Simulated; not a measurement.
## Liquid 1,3,5-triphenylbenzene at 473 K (168 atoms): a reference run and its variants

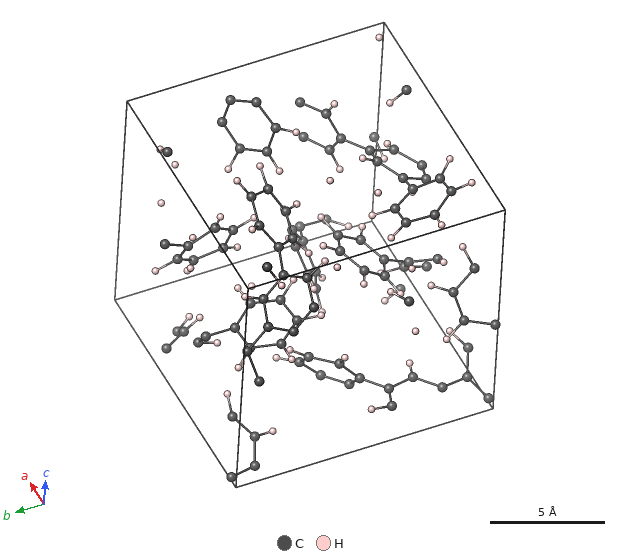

The cell (carbon dark grey, hydrogen pink). Bonds to atoms that aren't drawn are left out. Some periodic images of atoms are drawn too.

Density of this cell: 1.03 g/cm³. The cell holds 168 atoms: 96 C and 72 H. Cell: a = 12.548 Å, b = 12.548 Å, c = 12.548 Å, α = 90.0°, β = 90.0°, γ = 90.0°. 4 1,3,5-triphenylbenzene placed at random, at 1.03 g/cm³; overlaps pushed apart, then 10 ps at 573 K with MMFF94 bonds, angles, torsions, charges and radii (Halgren, J. Comput. Chem. 17, 490 (1996)) in harmonic and 12-6 forms. Snapshot after 20 ps at 473 K and fixed volume.

Geometry: as in the input.

Reference run: Kohn-Sham DFT, PBE+D4, PAW (set soft_2), plane waves, cutoff 420 eV, Γ point, fixed occupations.

- r.m.s. force component: 1.161 eV/Å
- pressure: 1.444 GPa
- gap (highest filled to lowest empty level): 3.292 eV
- SCF cycles: 10
- time: 41 s on 4 threads of Arm Neoverse V1, shared host

Variants, in no order:
A. support functions medium
B. cutoff 250 eV
C. dispersion D3(BJ)+ATM

**Question.** Rank the variants by how far their forces lie from the reference's, least first.

A, C, B.

```csv
variant,"Δ force, r.m.s. (meV/Å)",share of r.m.s. force (%)
A. support functions medium,4.51,0.388
C. dispersion D3(BJ)+ATM,9.59,0.826
B. cutoff 250 eV,236,20.3
```

[Logs are printed without paths, hosts, clocks, repeated set-up lines and the standing remarks that a program may print on its own settings, such as how far it seeks lower states.]

[Hosts, paths, dates, database ids (printed as entryN), source tags and the programs' standing remarks are cut or masked in the printed files.]

[The MMFF94 radii named for the starting cell were scaled by 0.96; in molecules described by MMFF94, hydrogen bound to N, O or S took a small fixed 12-6 site in their place.]
